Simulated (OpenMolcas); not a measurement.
**Multiconfigurational calculation, with input and output: Ni²⁺**

- system: Ni²⁺, among 6 point charges of −1.5 e at 1.88 Å, octahedron (Oh), whose field is part of the energies.
- method: state-averaged CASSCF, active space 8 electrons in the shell 3d, basis ANO-RCC-VTZP, DKH2 scalar Hamiltonian, spin-orbit coupling by RASSI with atomic mean-field integrals (OpenMolcas)

**Input**
```
&GATEWAY
Coord
1

Ni 0.0 0.0 0.0
Basis=ANO-RCC-VTZP
Group=XYZ
NoMove
AngMom=0.0 0.0 0.0
AMFI
XField
3 Angstrom 0
1.880000 0.000000 0.000000 -1.500000
0.000000 1.880000 0.000000 -1.500000
0.000000 0.000000 1.880000 -1.500000
&SEWARD
&RASSCF
FileOrb=start.orb
Symmetry=1
Spin=3
nActEl=8 0 0
Inactive=3 6
Ras2=5 0
CIRoot=10 10 1
SDav=10
CIMx=300
Iter=120 100
PrWF=0.3
OrbListing=Nothing
MaxOrb=0
>>> COPY $Project.JobIph JOB001
&RASSCF
FileOrb=start.orb
Symmetry=1
Spin=1
nActEl=8 0 0
Inactive=3 6
Ras2=5 0
CIRoot=15 15 1
SDav=15
CIMx=300
Iter=120 100
PrWF=0.3
OrbListing=Nothing
MaxOrb=0
>>> COPY $Project.JobIph JOB002
&RASSI
NrOfJobIphs=2 10 15
1 2 3 4 5 6 7 8 9 10
1 2 3 4 5 6 7 8 9 10 11 12 13 14 15
IphNames
JOB001
JOB002
EJob
SpinOrbit
DIPRint=1.0
SOCoupling=1000.0
Subsets=2
Property=9
'ANGMOM' 1 'ANGMOM' 2 'ANGMOM' 3 'MLTPL  1' 1 'MLTPL  1' 2 'MLTPL  1' 3
'AMFI' 1 'AMFI' 2 'AMFI' 3
SOProperty=3
'ANGMOM' 1 'ANGMOM' 2 'ANGMOM' 3
```

The file start.orb holds starting orbitals from an earlier step. A driver script formed the levels outside the program, from RASSI's spin-orbit matrix and the active-space energies, averaged over the components of each term or state.

Run as:
```bash
OMP_NUM_THREADS=1 MOLCAS_MEM=1689 MOLCAS_PROJECT=a pymolcas a.inp > a.log  # once for each step of the input, in one work folder
```

**The program's output (extracts)**
```
--- SEWARD ---
Basis set label: NI.ANO-RCC...6S5P3D2F1G.

      Electronic valence basis set:
      ------------------
      Associated Effective Charge  28.000000 au
      Associated Actual Charge     28.000000 au
      Nuclear Model: Point charge

      Shell  nPrim  nBasis  Cartesian Spherical Contaminant
         s      21       6        X
         p      15       5        X
         d      10       3                 X
         f       6       2                 X
         g       4       1                 X
                  Relativistic Douglas-Kroll-Hess integrals:
                    - DKH order of Hamiltonian: 2
                    - DKH order of Properties : 0
                  Atomic mean-field integrals
--- RASSCF ---
Wave function specifications:
      -----------------------------

      Number of closed shell electrons          18
      Number of electrons in active shells       8
      Max number of holes in RAS1 space          0
      Max nr of electrons in RAS3 space          0
      Number of inactive orbitals                9
      Number of active orbitals                  5
      Number of secondary orbitals              45
      Spin quantum number                      1.0
      State symmetry                             1
Orbital specifications:
      -----------------------

      Symmetry species                           1   2
                                                ag  au
      Frozen orbitals                            0   0
      Inactive orbitals                          3   6
      Active orbitals                            5   0
      RAS1 orbitals                              0   0
      RAS2 orbitals                              5   0
      RAS3 orbitals                              0   0
      Secondary orbitals                        22  23
      Deleted orbitals                           0   0
      Number of basis functions                 30  29
      Number of CSFs                            10
      Number of root(s) required                10
      Iter CI   SX   CI       RASSCF       Energy    max ROT     max BLB   max BLB  Level Ln srch  Step   QN
          iter iter root      energy       change     param      element    value   shift minimum  type update
 Nr of preliminary CI iterations:   1
      Total energies have been shifted. Add                -1000.00 au
        1   1   10    0  -523.15568049    0.00E+00   1.01E-01*   6  14 1  3.40E-01*  0.21   0.00    SX    NO
        2   1   11    0  -523.22154319   -6.59E-02*  4.24E-02    6  12 2  2.43E-01*  0.51   0.00    SX    NO
        3   1   11    0  -523.24355645   -2.20E-02*  3.09E-02    4  10 2 -1.44E-01*  0.32   0.00    SX    NO
        4   1   11    0  -523.25055277   -7.00E-03*  2.26E-02    6  12 2  1.08E-01*  0.45   0.00    SX    NO
        5   1   10    0  -523.25498776   -4.43E-03* -8.84E-03    4  10 2 -7.57E-02*  0.36   0.59    LS   YES
        6   1    8    0  -523.25899943   -4.01E-03*  9.90E-04    6  14 1  4.73E-03*  0.39   1.04    QN   YES
        7   1    7    0  -523.25901515   -1.57E-05*  4.80E-04    6  14 1  1.12E-03*  0.40   1.28    QN   YES
        8   1    7    0  -523.25901712   -1.97E-06* -8.97E-05    4  12 1 -2.92E-04*  0.40   1.18    QN   YES
        9   1    5    0  -523.25901722   -9.83E-08* -6.11E-06    6  12 2  4.46E-05   0.40   1.09    QN   YES
       10   1    4    0  -523.25901722   -1.37E-09   5.38E-07    3  11 1 -3.32E-06   0.40   1.05    QN   YES
      Convergence after 10 iterations
       11   1    4    0  -523.25901722   -7.96E-12   5.38E-07    8  21 1 -1.60E-07   0.40   1.05    QN   YES
      Natural orbitals and occupation numbers for root  1
      sym 1:   2.000000   2.000000   1.000000   2.000000   1.000000
      Natural orbitals and occupation numbers for root  2
      sym 1:   1.777978   2.000000   1.222022   1.222022   1.777978
      Natural orbitals and occupation numbers for root  3
      sym 1:   1.862583   1.137417   1.862583   2.000000   1.137417
::    RASSCF root number  1 Total energy:  -1523.30606199
::    RASSCF root number  2 Total energy:  -1523.28943094
::    RASSCF root number  3 Total energy:  -1523.28943094
::    RASSCF root number  4 Total energy:  -1523.28943094
::    RASSCF root number  5 Total energy:  -1523.27635128
::    RASSCF root number  6 Total energy:  -1523.27635128
::    RASSCF root number  7 Total energy:  -1523.27635128
::    RASSCF root number  8 Total energy:  -1523.19558785
::    RASSCF root number  9 Total energy:  -1523.19558785
::    RASSCF root number 10 Total energy:  -1523.19558785
--- RASSCF ---
Wave function specifications:
      -----------------------------

      Number of closed shell electrons          18
      Number of electrons in active shells       8
      Max number of holes in RAS1 space          0
      Max nr of electrons in RAS3 space          0
      Number of inactive orbitals                9
      Number of active orbitals                  5
      Number of secondary orbitals              45
      Spin quantum number                      0.0
      State symmetry                             1
Orbital specifications:
      -----------------------

      Symmetry species                           1   2
                                                ag  au
      Frozen orbitals                            0   0
      Inactive orbitals                          3   6
      Active orbitals                            5   0
      RAS1 orbitals                              0   0
      RAS2 orbitals                              5   0
      RAS3 orbitals                              0   0
      Secondary orbitals                        22  23
      Deleted orbitals                           0   0
      Number of basis functions                 30  29
      Number of CSFs                            15
      Number of root(s) required                15
      Iter CI   SX   CI       RASSCF       Energy    max ROT     max BLB   max BLB  Level Ln srch  Step   QN
          iter iter root      energy       change     param      element    value   shift minimum  type update
 Nr of preliminary CI iterations:   1
      Total energies have been shifted. Add                -1000.00 au
        1   1    7    0  -523.17236075    0.00E+00   3.64E-03    5  13 1 -1.08E-02*  0.40   0.00    SX    NO
        2   1    9    0  -523.17249477   -1.34E-04*  9.30E-04    6  10 2 -8.69E-03*  0.38   0.00    SX    NO
        3   1    8    0  -523.17251468   -1.99E-05*  1.11E-03    5  13 1 -4.15E-03*  0.39   0.00    SX    NO
        4   1    8    0  -523.17252259   -7.91E-06* -6.93E-04    6  10 2 -3.61E-03*  0.39   0.00    SX    NO
        5   1    8    0  -523.17252661   -4.02E-06*  2.93E-04    6  10 2  2.49E-03*  0.39   0.58    LS   YES
        6   1    6    0  -523.17253124   -4.63E-06*  2.11E-05    6  10 2 -8.40E-05   0.39   1.00    QN   YES
        7   1    5    0  -523.17253125   -1.07E-08* -9.67E-06    6  10 2 -2.32E-05   0.39   1.41    QN   YES
        8   1    4    0  -523.17253126   -1.10E-09  -8.54E-07    6  14 1  2.64E-06   0.39   1.03    QN   YES
      Convergence after  8 iterations
        9   1    4    0  -523.17253126   -1.27E-11  -8.54E-07    6  14 1  1.05E-06   0.39   1.03    QN   YES
      Natural orbitals and occupation numbers for root  1
      sym 1:   1.791061   1.178987   1.857249   1.993715   1.178987
      Natural orbitals and occupation numbers for root  2
      sym 1:   1.970290   1.178987   1.904101   1.767635   1.178987
      Natural orbitals and occupation numbers for root  3
      sym 1:   1.345221   1.425030   1.986118   1.580732   1.662898
::    RASSCF root number  1 Total energy:  -1523.22095528
::    RASSCF root number  2 Total energy:  -1523.22095528
::    RASSCF root number  3 Total energy:  -1523.20944693
::    RASSCF root number  4 Total energy:  -1523.20944693
::    RASSCF root number  5 Total energy:  -1523.20944693
::    RASSCF root number  6 Total energy:  -1523.17633610
::    RASSCF root number  7 Total energy:  -1523.17294999
::    RASSCF root number  8 Total energy:  -1523.17294999
::    RASSCF root number  9 Total energy:  -1523.17294999
::    RASSCF root number 10 Total energy:  -1523.16657666
::    RASSCF root number 11 Total energy:  -1523.16657666
::    RASSCF root number 12 Total energy:  -1523.16342431
::    RASSCF root number 13 Total energy:  -1523.16342431
::    RASSCF root number 14 Total energy:  -1523.16342431
::    RASSCF root number 15 Total energy:  -1522.99910519
--- RASSI ---
SPIN-FREE ENERGIES:
  (Shifted by EMIN (a.u.) =      -1523.3060619948)

 SF State       Relative EMIN(au)   Rel lowest level(eV)    D:o, cm**(-1)      L_eff

     1             0.0000000000        0.0000000000              0.0000         3.0
     2             0.0166310582        0.4525541495           3650.0954         3.0
     3             0.0166310582        0.4525541495           3650.0954         3.0
     4             0.0166310582        0.4525541495           3650.0954         3.0
     5             0.0297107105        0.8084696191           6520.7472         3.0
     6             0.0297107105        0.8084696191           6520.7472         3.0
     7             0.0297107105        0.8084696191           6520.7472         3.0
    11             0.0851067194        2.3158718125          18678.7659         2.2
    12             0.0851067194        2.3158718125          18678.7659         2.2
    13             0.0966150655        2.6290298640          21204.5559         2.1
    14             0.0966150655        2.6290298640          21204.5559         2.1
    15             0.0966150655        2.6290298640          21204.5559         2.1
    10             0.1104741433        3.0061545839          24246.2719         1.0
     8             0.1104741433        3.0061545839          24246.2719         1.0
     9             0.1104741433        3.0061545839          24246.2719         1.0
    16             0.1297258979        3.5300215130          28471.5436         4.0
    17             0.1331120011        3.6221620754          29214.7074         4.0
    18             0.1331120011        3.6221620754          29214.7074         4.0
    19             0.1331120011        3.6221620754          29214.7074         4.0
    20             0.1394853388        3.7955894310          30613.4933         3.9
    21             0.1394853388        3.7955894310          30613.4933         3.9
    22             0.1426376896        3.8813692657          31305.3543         4.0
    23             0.1426376896        3.8813692657          31305.3543         4.0
    24             0.1426376896        3.8813692657          31305.3543         4.0
    25             0.3069568062        8.3527202143          67369.2319         0.1
     Dipole printing threshold changed to   1.00000000E+00
Eigenvalues of complex Hamiltonian:
   -----------------------------------
  (Shifted by EMIN (a.u.) =      -1523.3060619948)

 SO State       Relative EMIN(au)   Rel lowest level(eV)    D:o, cm**(-1)     J-value

     1            -0.0010863885        0.0000000000              0.0000         2.8
     2            -0.0010863885        0.0000000000              0.0000         2.9
     3            -0.0010863885        0.0000000000              0.0000         2.9
     4             0.0143056350        0.4188382958           3378.1587         3.3
     5             0.0143056350        0.4188382958           3378.1587         2.7
     6             0.0151418669        0.4415933265           3561.6904         3.0
     7             0.0151418669        0.4415933265           3561.6904         3.2
     8             0.0151418669        0.4415933265           3561.6904         2.5
     9             0.0176666333        0.5102957189           4115.8125         2.4
    10             0.0176666333        0.5102957189           4115.8125         2.4
    11             0.0176666333        0.5102957189           4115.8125         2.4
    12             0.0181265365        0.5228103216           4216.7496         2.4
    13             0.0251409807        0.7136830730           5756.2422         3.2
    14             0.0281313406        0.7950549117           6412.5503         2.8
    15             0.0281313406        0.7950549117           6412.5503         2.8
    16             0.0281313406        0.7950549117           6412.5503         2.5
    17             0.0324092808        0.9114635958           7351.4497         2.1
    18             0.0324092808        0.9114635958           7351.4497         2.1
    19             0.0324092808        0.9114635958           7351.4497         1.9
    20             0.0330083094        0.9277639932           7482.9213         2.1
    21             0.0330083094        0.9277639932           7482.9213         1.5
    22             0.0848913308        2.3395729282          18869.9282         1.4
    23             0.0848913308        2.3395729282          18869.9282         2.0
    24             0.0953801932        2.6249894129          21171.9674         1.7
    25             0.0953801932        2.6249894129          21171.9674         1.8
    26             0.0953801932        2.6249894129          21171.9674         1.3
    27             0.1095935926        3.0117557139          24291.4480         1.0
    28             0.1095935926        3.0117557139          24291.4480         2.0
    29             0.1104710993        3.0356338881          24484.0385         1.8
    30             0.1104710993        3.0356338881          24484.0385         1.8
    31             0.1104710993        3.0356338881          24484.0385         1.0
    32             0.1119652811        3.0762926468          24811.9735         0.7
    33             0.1119652811        3.0762926468          24811.9735         0.7
    34             0.1119652811        3.0762926468          24811.9735         1.0
    35             0.1131746198        3.1092004294          25077.3927         0.1
    36             0.1298182516        3.5620967230          28730.2476         3.2
    37             0.1331939463        3.6539540546          29471.1270         3.8
    38             0.1331939463        3.6539540546          29471.1270         3.5
    39             0.1331939463        3.6539540546          29471.1270         2.1
    40             0.1396091025        3.8285193486          30879.0910         3.4
    41             0.1396091025        3.8285193486          30879.0910         2.8
Weights of the five most important spin-orbit-free states for each spin-orbit state.

 SO State  Total energy (au)           Spin-free states, spin, and weights
 -------------------------------------------------------------------------------------------------------
    1        -0.001086       1 1.0  0.9466    4 1.0  0.0228    2 1.0  0.0202    3 1.0  0.0094   15 0.0  0.0003
    2        -0.001086       1 1.0  0.9466    4 1.0  0.0201    3 1.0  0.0196    2 1.0  0.0127   14 0.0  0.0002
    3        -0.001086       1 1.0  0.9466    3 1.0  0.0234    2 1.0  0.0195    4 1.0  0.0095   13 0.0  0.0003
    4         0.014306       4 1.0  0.4376    3 1.0  0.2607    2 1.0  0.2262    5 1.0  0.0385    6 1.0  0.0318
    5         0.014306       2 1.0  0.3901    3 1.0  0.3557    4 1.0  0.1787    7 1.0  0.0456    6 1.0  0.0176
    6         0.015142       4 1.0  0.4838    3 1.0  0.3483    2 1.0  0.1127    7 1.0  0.0241    6 1.0  0.0219
    7         0.015142       4 1.0  0.4255    2 1.0  0.4055    3 1.0  0.1137    7 1.0  0.0260    5 1.0  0.0232
    8         0.015142       3 1.0  0.4827    2 1.0  0.4265    4 1.0  0.0355    6 1.0  0.0273    5 1.0  0.0229
    9         0.017667       4 1.0  0.4282    3 1.0  0.3569    2 1.0  0.1250    1 1.0  0.0521    7 1.0  0.0170
   10         0.017667       3 1.0  0.4055    2 1.0  0.3904    4 1.0  0.1143    1 1.0  0.0521    5 1.0  0.0173
   11         0.017667       2 1.0  0.3948    4 1.0  0.3676    3 1.0  0.1478    1 1.0  0.0521    5 1.0  0.0156
   12         0.018127       3 1.0  0.3333    2 1.0  0.3333    4 1.0  0.3333    1 1.0  0.0000    5 1.0  0.0000
```

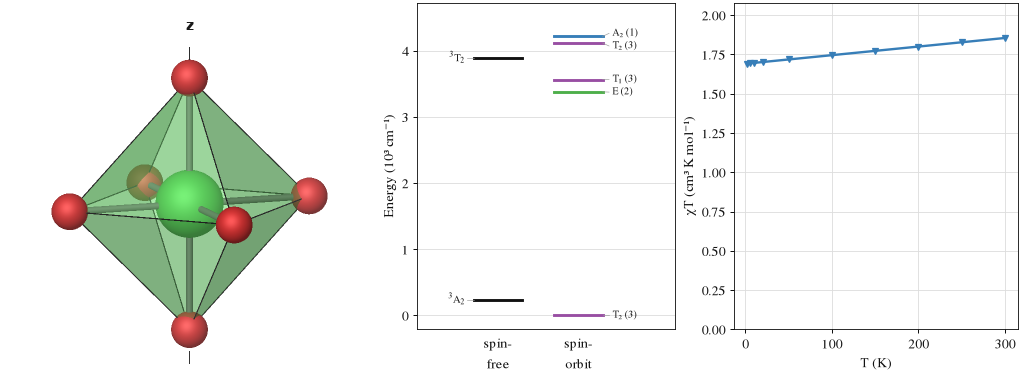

Fig. 1: Ni²⁺ (3d⁸) among 6 point charges of −1.5 e at 1.88 Å, arranged as: octahedron (Oh), with its levels and susceptibility. Labels give the representation in O, Td, D4 or D3 as the site allows (double group for half-integer spin) where it could be assigned and, in brackets, the degeneracy; spin-free states, where drawn, share the zero of the spin-orbit levels. Powder susceptibility by Van Vleck's formula. The ground level is T₂, 3-fold degenerate, 100 % from states of spin multiplicity 3. The next level lies at 3,380 cm⁻¹ (E). The lowest spin-free state is ³A₂, from the free-ion F term; of the same spin there follows at 3,650 cm⁻¹ (³T₂) above it. χT is 1.69 cm³ K mol⁻¹ at 2 K and 1.85 at 300 K, an effective moment of 3.85 μB.

**Results in brief**

- outcome: converged
- energy of the lowest spin-free term: −1523.30606 hartree
- energy of the lowest spin-orbit level: −1523.30715 hartree
- largest spread among components of a term: 0.0 cm⁻¹
- hardware: 1 CPU thread, shared host
- wall time: 3.4 s

**Notes**

Without dynamic correlation the splittings between terms come out too large, often by 20 to 50 %. Limits: point charges lack covalency, field too small at true ligand charges.
